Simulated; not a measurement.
# Absorption coefficient of Ag₂S

Ag₂S alpha (Ag₂S), monoclinic, space group P2₁/c (No. 14), a = 4.231 Å, b = 6.930 Å, c = 8.290 Å and β = 110.7°. The run used LDA, for independent particles, on a mesh of 6 × 4 × 4 k-points with the bands interpolated in between, with Gaussian lines of 0.17 eV full width. The curve follows from the dielectric function for the field along x.

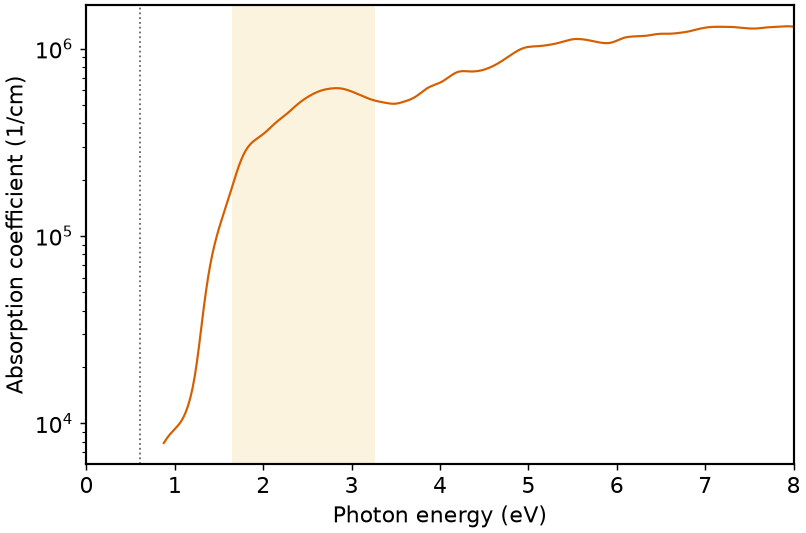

The dotted line marks the smallest vertical gap, 0.60 eV. The absorption curve is drawn from 0.9 eV on, since nearer the gap the width of the lines shapes it. At 2.0 eV the coefficient is 350000 per cm, so the intensity falls to 1/e within 28.5 nm. Visible light is shaded.

Local fields are left out. The gap of LDA is as a rule too small: direct transitions that show just above it here may need more energy in the real crystal.

Unless a measurement is named, the values are calculated.

Run time: 8.4 min on 4 threads of Arm Neoverse V2, shared host (SCF, optical response and bands, LDA, Ag2S, 12 atoms, k-mesh 5×3×3, cutoff 420 eV, dense mesh 6×4×4).
